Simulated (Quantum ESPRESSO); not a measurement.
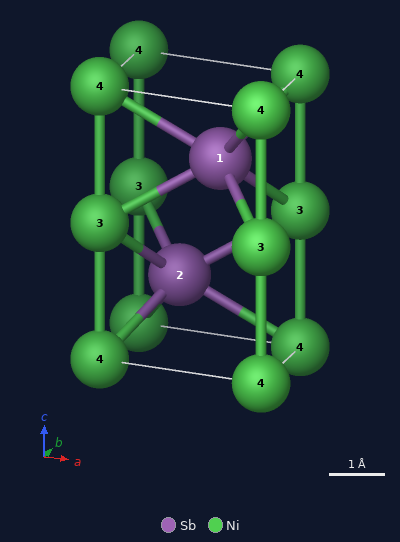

Figure 1. The structure as given in the input (ball-and-stick view of the cell of the calculation, seen slightly off an axis; atoms are numbered from 1 in the order of the input). An atom can appear more than once, as a periodic image. Near neighbours in the periodic cell (some may lie outside the picture): Sb has 6 Ni at 2.60 Å; Ni has 2 Ni at 2.56 Å and 6 Sb at 2.60 Å.

# Band-structure run, with input and output: NiSb (part 1 of 3)

System: NiSb (4 atoms in the cell).
Method: Kohn-Sham DFT of a periodic cell, r2SCAN, SG15 PBE 1.2, spin-polarised (Quantum ESPRESSO 7.5).

The structure derives from an entry of the Crystallography Open Database.

Input file
```
&CONTROL
  calculation = 'scf'
  prefix = 'pwscf'
  outdir = './tmp'
  pseudo_dir = './pseudo'
  tprnfor = .true.
  disk_io = 'low'
/
&SYSTEM
  ibrav = 0
  celldm(1) = 8
  nat = 4
  ntyp = 2
  ecutwfc = 70
  nbnd = 47
  input_dft = 'r2scan'
  occupations = 'smearing'
  smearing = 'fd'
  degauss = 0.00367493
  nspin = 2
  starting_magnetization(1) = 0
  starting_magnetization(2) = 0.0556
  nosym = .true.
/
&ELECTRONS
  conv_thr = 1d-08
  electron_maxstep = 120
  mixing_beta = 0.3
/
ATOMIC_SPECIES
Sb   121.7600 Sb_ONCV_PBE-1.2.upf
Ni    58.6934 Ni_ONCV_PBE-1.2.upf
CELL_PARAMETERS alat
  0.9278555271913   0.0000000000000   0.0000000000000
 -0.4639277635956   0.8035464575976   0.0000000000000
  0.0000000000000   0.0000000000000   1.2094247197605
ATOMIC_POSITIONS crystal
Sb     0.6666666667    0.3333333333    0.7500000000
Sb     0.3333333333    0.6666666667    0.2500000000
Ni     0.0000000000    0.0000000000    0.5000000000
Ni     0.0000000000    0.0000000000    0.0000000000
K_POINTS automatic
4 4 3 0 0 0
```

File bands.in
```
&CONTROL
  calculation = 'bands'
  prefix = 'pwscf'
  outdir = './tmp'
  pseudo_dir = './pseudo'
  disk_io = 'low'
  verbosity = 'high'
/
&SYSTEM
  ibrav = 0
  celldm(1) = 8
  nat = 4
  ntyp = 2
  ecutwfc = 70
  nbnd = 47
  input_dft = 'r2scan'
  occupations = 'smearing'
  smearing = 'fd'
  degauss = 0.00367493
  nspin = 2
  starting_magnetization(1) = 0
  starting_magnetization(2) = 0.0556
  nosym = .true.
/
&ELECTRONS
  conv_thr = 1d-08
  electron_maxstep = 120
  mixing_beta = 0.3
  diago_full_acc = .true.
  startingwfc = 'random'
/
ATOMIC_SPECIES
Sb   121.7600 Sb_ONCV_PBE-1.2.upf
Ni    58.6934 Ni_ONCV_PBE-1.2.upf
CELL_PARAMETERS alat
  0.9278555271913   0.0000000000000   0.0000000000000
 -0.4639277635956   0.8035464575976   0.0000000000000
  0.0000000000000   0.0000000000000   1.2094247197605
ATOMIC_POSITIONS crystal
Sb     0.6666666667    0.3333333333    0.7500000000
Sb     0.3333333333    0.6666666667    0.2500000000
Ni     0.0000000000    0.0000000000    0.5000000000
Ni     0.0000000000    0.0000000000    0.0000000000
K_POINTS crystal
60
 0.0000000000  0.0000000000  0.0000000000 1
 0.0714285714  0.0000000000  0.0000000000 1
 0.1428571429  0.0000000000  0.0000000000 1
 0.2142857143  0.0000000000  0.0000000000 1
 0.2857142857  0.0000000000  0.0000000000 1
 0.3571428571  0.0000000000  0.0000000000 1
 0.4285714286  0.0000000000  0.0000000000 1
 0.5000000000  0.0000000000  0.0000000000 1
 0.4583333333  0.0833333333  0.0000000000 1
 0.4166666667  0.1666666667  0.0000000000 1
 0.3750000000  0.2500000000  0.0000000000 1
 0.3333333333  0.3333333333  0.0000000000 1
 0.2962962963  0.2962962963  0.0000000000 1
 0.2592592593  0.2592592593  0.0000000000 1
 0.2222222222  0.2222222222  0.0000000000 1
 0.1851851852  0.1851851852  0.0000000000 1
 0.1481481481  0.1481481481  0.0000000000 1
 0.1111111111  0.1111111111  0.0000000000 1
 0.0740740741  0.0740740741  0.0000000000 1
 0.0370370370  0.0370370370  0.0000000000 1
 0.0000000000  0.0000000000  0.0000000000 1
 0.0000000000  0.0000000000  0.1000000000 1
 0.0000000000  0.0000000000  0.2000000000 1
 0.0000000000  0.0000000000  0.3000000000 1
 0.0000000000  0.0000000000  0.4000000000 1
 0.0000000000  0.0000000000  0.5000000000 1
 0.0625000000  0.0000000000  0.5000000000 1
 0.1250000000  0.0000000000  0.5000000000 1
 0.1875000000  0.0000000000  0.5000000000 1
 0.2500000000  0.0000000000  0.5000000000 1
 0.3125000000  0.0000000000  0.5000000000 1
 0.3750000000  0.0000000000  0.5000000000 1
 0.4375000000  0.0000000000  0.5000000000 1
 0.5000000000  0.0000000000  0.5000000000 1
 0.4583333333  0.0833333333  0.5000000000 1
 0.4166666667  0.1666666667  0.5000000000 1
 0.3750000000  0.2500000000  0.5000000000 1
 0.3333333333  0.3333333333  0.5000000000 1
 0.3000000000  0.3000000000  0.5000000000 1
 0.2666666667  0.2666666667  0.5000000000 1
 0.2333333333  0.2333333333  0.5000000000 1
 0.2000000000  0.2000000000  0.5000000000 1
 0.1666666667  0.1666666667  0.5000000000 1
 0.1333333333  0.1333333333  0.5000000000 1
 0.1000000000  0.1000000000  0.5000000000 1
 0.0666666667  0.0666666667  0.5000000000 1
 0.0333333333  0.0333333333  0.5000000000 1
 0.0000000000  0.0000000000  0.5000000000 1
 0.5000000000  0.0000000000  0.5000000000 1
 0.5000000000  0.0000000000  0.4000000000 1
 0.5000000000  0.0000000000  0.3000000000 1
 0.5000000000  0.0000000000  0.2000000000 1
 0.5000000000  0.0000000000  0.1000000000 1
 0.5000000000  0.0000000000  0.0000000000 1
 0.3333333333  0.3333333333  0.0000000000 1
 0.3333333333  0.3333333333  0.1000000000 1
 0.3333333333  0.3333333333  0.2000000000 1
 0.3333333333  0.3333333333  0.3000000000 1
 0.3333333333  0.3333333333  0.4000000000 1
 0.3333333333  0.3333333333  0.5000000000 1
```

Machine: 4 threads of Intel Xeon (Granite Rapids), 128 GiB of memory available, shared host.

Launch command:
```bash
OMP_NUM_THREADS=1 mpirun -n 4 pw.x -nk 2 -in pw.in > pw.out
OMP_NUM_THREADS=1 mpirun -n 4 pw.x -nk 4 -in bands.in > bands.out
```

What the program printed
```
This program is part of the open-source Quantum ESPRESSO suite
     for quantum simulation of materials; please cite
         "P. Giannozzi et al., J. Phys.:Condens. Matter 21 395502 (2009);
         "P. Giannozzi et al., J. Phys.:Condens. Matter 29 465901 (2017);
         "P. Giannozzi et al., J. Chem. Phys. 152 154105 (2020);
          URL
     in publications or presentations arising from this work. More details at

     IMPORTANT: XC functional enforced from input :
     Exchange-correlation= R2SCAN
                           (   0   0   0   0   0 497 498)
     Any further DFT definition will be discarded
     Please, verify this is what you really want

     K-points division:     npool     =       2
     Subspace diagonalization in iterative solution of the eigenvalue problem:
     a serial algorithm will be used

     --------------------
     sticks:   dense  smooth     PW     G-vecs:    dense   smooth      PW
     Min         534     534    156                18288    18288    3054
     Max         535     535    157                18291    18291    3059
     Sum        1069    1069    313                36579    36579    6113

     Using Slab Decomposition

     bravais-lattice index     =            0
     lattice parameter (alat)  =       8.0000  a.u.
     unit-cell volume          =     461.6790 (a.u.)^3
     number of atoms/cell      =            4
     number of atomic types    =            2
     number of electrons       =        66.00
     number of Kohn-Sham states=           47
     kinetic-energy cutoff     =      70.0000  Ry
     charge density cutoff     =     280.0000  Ry
     scf convergence threshold =      1.0E-08
     mixing beta               =       0.3000
     number of iterations used =            8  plain     mixing
     Exchange-correlation= R2SCAN
                           (   0   0   0   0   0 497 498)

     celldm(1)=   8.000000  celldm(2)=   0.000000  celldm(3)=   0.000000
     celldm(4)=   0.000000  celldm(5)=   0.000000  celldm(6)=   0.000000

     crystal axes: (cart. coord. in units of alat)
               a(1) = (   0.927856   0.000000   0.000000 )
               a(2) = (  -0.463928   0.803546   0.000000 )
               a(3) = (   0.000000   0.000000   1.209425 )

     reciprocal axes: (cart. coord. in units 2 pi/alat)
               b(1) = (  1.077754  0.622242 -0.000000 )
               b(2) = (  0.000000  1.244483  0.000000 )
               b(3) = (  0.000000 -0.000000  0.826839 )

     PseudoPot. # 1 for Sb read from file:
     Sb_ONCV_PBE-1.2.upf
     Pseudo is Norm-conserving, Zval = 15.0
     Generated using ONCVPSP code by D. R. Hamann
     Using radial grid of  602 points,  6 beta functions with:
                l(1) =   0
                l(2) =   0
                l(3) =   1
                l(4) =   1
                l(5) =   2
                l(6) =   2

     PseudoPot. # 2 for Ni read from file:
     Ni_ONCV_PBE-1.2.upf
     Pseudo is Norm-conserving, Zval = 18.0
     Generated using ONCVPSP code by D. R. Hamann
     Using radial grid of  602 points,  6 beta functions with:
                l(1) =   0
                l(2) =   0
                l(3) =   1
                l(4) =   1
                l(5) =   2
                l(6) =   2

     atomic species   valence    mass     pseudopotential
     Sb               15.00   121.76000     Sb( 1.00)
     Ni               18.00    58.69340     Ni( 1.00)

     Starting magnetic structure
     atomic species   magnetization
     Sb              0.000
     Ni              0.056

     No symmetry found

   Cartesian axes

     site n.     atom                  positions (alat units)
         1        Sb     tau(   1) = (   0.4639278   0.2678488   0.9070685  )
         2        Sb     tau(   2) = (  -0.0000000   0.5356976   0.3023562  )
         3        Ni     tau(   3) = (   0.0000000   0.0000000   0.6047124  )
         4        Ni     tau(   4) = (   0.0000000   0.0000000   0.0000000  )

     number of k points=    26  Fermi-Dirac smearing, width (Ry)=  0.0037
                       cart. coord. in units 2pi/alat
        k(    1) = (   0.0000000   0.0000000   0.0000000), wk =   0.0208333
        k(    2) = (   0.0000000   0.0000000   0.2756131), wk =   0.0416667
        k(    3) = (   0.0000000   0.3111208   0.0000000), wk =   0.0416667
        k(    4) = (   0.0000000   0.3111208   0.2756131), wk =   0.0416667
        k(    5) = (   0.0000000   0.3111208  -0.2756131), wk =   0.0416667
        k(    6) = (   0.0000000  -0.6222416   0.0000000), wk =   0.0208333
        k(    7) = (   0.0000000  -0.6222416   0.2756131), wk =   0.0416667
        k(    8) = (   0.2694385   0.1555604   0.0000000), wk =   0.0416667
        k(    9) = (   0.2694385   0.1555604   0.2756131), wk =   0.0416667
        k(   10) = (   0.2694385   0.1555604  -0.2756131), wk =   0.0416667
        k(   11) = (   0.2694385   0.4666812   0.0000000), wk =   0.0416667
        k(   12) = (   0.2694385   0.4666812   0.2756131), wk =   0.0416667
        k(   13) = (   0.2694385   0.4666812  -0.2756131), wk =   0.0416667
        k(   14) = (   0.2694385  -0.4666812   0.0000000), wk =   0.0416667
        k(   15) = (   0.2694385  -0.4666812   0.2756131), wk =   0.0416667
        k(   16) = (   0.2694385  -0.4666812  -0.2756131), wk =   0.0416667
        k(   17) = (   0.2694385  -0.1555604   0.0000000), wk =   0.0416667
        k(   18) = (   0.2694385  -0.1555604   0.2756131), wk =   0.0416667
        k(   19) = (   0.2694385  -0.1555604  -0.2756131), wk =   0.0416667
        k(   20) = (  -0.5388770  -0.3111208   0.0000000), wk =   0.0208333
        k(   21) = (  -0.5388770  -0.3111208   0.2756131), wk =   0.0416667
        k(   22) = (  -0.5388770   0.0000000   0.0000000), wk =   0.0416667
        k(   23) = (  -0.5388770   0.0000000   0.2756131), wk =   0.0416667
        k(   24) = (  -0.5388770   0.0000000  -0.2756131), wk =   0.0416667
        k(   25) = (  -0.5388770  -0.9333623   0.0000000), wk =   0.0208333
        k(   26) = (  -0.5388770  -0.9333623   0.2756131), wk =   0.0416667

     Dense  grid:    36579 G-vectors     FFT dimensions: (  40,  40,  54)

     WARNING: libxc functional with ID  497 depends
      on external parameters: check the user_guide of
      QE if you need to modify them or to check their
      default values.

     WARNING: libxc functional with ID  498 depends
      on external parameters: check the user_guide of
      QE if you need to modify them or to check their
      default values.
     Generating pointlists ...
     new r_m :   0.2537 (alat units)  2.0299 (a.u.) for type    1
     new r_m :   0.2494 (alat units)  1.9956 (a.u.) for type    2

     Initial potential from superposition of free atoms

     starting charge      65.8174, renormalised to      66.0000
     Starting wfcs are random

     Self-consistent Calculation

     iteration #  1     ecut=    70.00 Ry     beta= 0.30
     Davidson diagonalization with overlap
     ethr =  1.00E-02,  avg # of iterations = 10.9

     total energy              =    -896.87937802 Ry
     estimated scf accuracy    <      48.58854889 Ry

     total magnetization       =     0.13 Bohr mag/cell
     absolute magnetization    =     0.45 Bohr mag/cell

     iteration #  2     ecut=    70.00 Ry     beta= 0.30
     Davidson diagonalization with overlap
     ethr =  1.00E-02,  avg # of iterations =  1.0

     total energy              =    -897.11635839 Ry
     estimated scf accuracy    <      29.14085309 Ry

     total magnetization       =     0.86 Bohr mag/cell
     absolute magnetization    =     0.92 Bohr mag/cell

     iteration #  3     ecut=    70.00 Ry     beta= 0.30
     Davidson diagonalization with overlap
     ethr =  1.00E-02,  avg # of iterations =  1.0

     total energy              =    -897.37342525 Ry
     estimated scf accuracy    <       7.07890880 Ry

     total magnetization       =     0.12 Bohr mag/cell
     absolute magnetization    =     0.32 Bohr mag/cell

     iteration #  4     ecut=    70.00 Ry     beta= 0.30
     Davidson diagonalization with overlap
     ethr =  1.00E-02,  avg # of iterations =  1.0

     total energy              =    -897.45239012 Ry
     estimated scf accuracy    <       0.27504074 Ry

     total magnetization       =     0.17 Bohr mag/cell
     absolute magnetization    =     0.36 Bohr mag/cell

     iteration #  5     ecut=    70.00 Ry     beta= 0.30
     Davidson diagonalization with overlap
     ethr =  4.17E-04,  avg # of iterations =  1.1

     total energy              =    -897.45849993 Ry
     estimated scf accuracy    <       0.08284155 Ry

     total magnetization       =     0.18 Bohr mag/cell
     absolute magnetization    =     0.33 Bohr mag/cell

     iteration #  6     ecut=    70.00 Ry     beta= 0.30
     Davidson diagonalization with overlap
     ethr =  1.26E-04,  avg # of iterations =  1.5

     total energy              =    -897.45546930 Ry
     estimated scf accuracy    <       0.13274308 Ry

     total magnetization       =     0.10 Bohr mag/cell
     absolute magnetization    =     0.20 Bohr mag/cell

     iteration #  7     ecut=    70.00 Ry     beta= 0.30
     Davidson diagonalization with overlap
     ethr =  1.26E-04,  avg # of iterations =  1.1

     total energy              =    -897.45626889 Ry
     estimated scf accuracy    <       0.03457584 Ry

     total magnetization       =     0.09 Bohr mag/cell
     absolute magnetization    =     0.16 Bohr mag/cell

     iteration #  8     ecut=    70.00 Ry     beta= 0.30
     Davidson diagonalization with overlap
     ethr =  5.24E-05,  avg # of iterations =  1.5

     total energy              =    -897.45669932 Ry
     estimated scf accuracy    <       0.00544366 Ry

     total magnetization       =     0.08 Bohr mag/cell
     absolute magnetization    =     0.13 Bohr mag/cell

     iteration #  9     ecut=    70.00 Ry     beta= 0.30
     Davidson diagonalization with overlap
     ethr =  8.25E-06,  avg # of iterations =  3.9

     total energy              =    -897.45676767 Ry
     estimated scf accuracy    <       0.00691392 Ry

     total magnetization       =     0.09 Bohr mag/cell
     absolute magnetization    =     0.16 Bohr mag/cell

     iteration # 10     ecut=    70.00 Ry     beta= 0.30
     Davidson diagonalization with overlap
     ethr =  8.25E-06,  avg # of iterations =  1.1

     total energy              =    -897.45710770 Ry
     estimated scf accuracy    <       0.00042082 Ry

     total magnetization       =     0.03 Bohr mag/cell
     absolute magnetization    =     0.06 Bohr mag/cell

     iteration # 11     ecut=    70.00 Ry     beta= 0.30
     Davidson diagonalization with overlap
     ethr =  6.38E-07,  avg # of iterations =  2.0

     total energy              =    -897.45711277 Ry
     estimated scf accuracy    <       0.00030744 Ry

     total magnetization       =     0.02 Bohr mag/cell
     absolute magnetization    =     0.03 Bohr mag/cell

     iteration # 12     ecut=    70.00 Ry     beta= 0.30
     Davidson diagonalization with overlap
     ethr =  4.66E-07,  avg # of iterations =  1.0

     total energy              =    -897.45713515 Ry
     estimated scf accuracy    <       0.00002419 Ry

     total magnetization       =     0.00 Bohr mag/cell
     absolute magnetization    =     0.01 Bohr mag/cell

     iteration # 13     ecut=    70.00 Ry     beta= 0.30
     Davidson diagonalization with overlap
     ethr =  3.67E-08,  avg # of iterations =  1.2

     total energy              =    -897.45713658 Ry
     estimated scf accuracy    <       0.00000247 Ry
```

Timing: the r2SCAN band structure behind this (4 atoms in its input) needed 5.7 min of wall time on 4 MPI ranks of Intel Xeon 6975P-C (Granite Rapids). The machine was shared, so the time is rough.
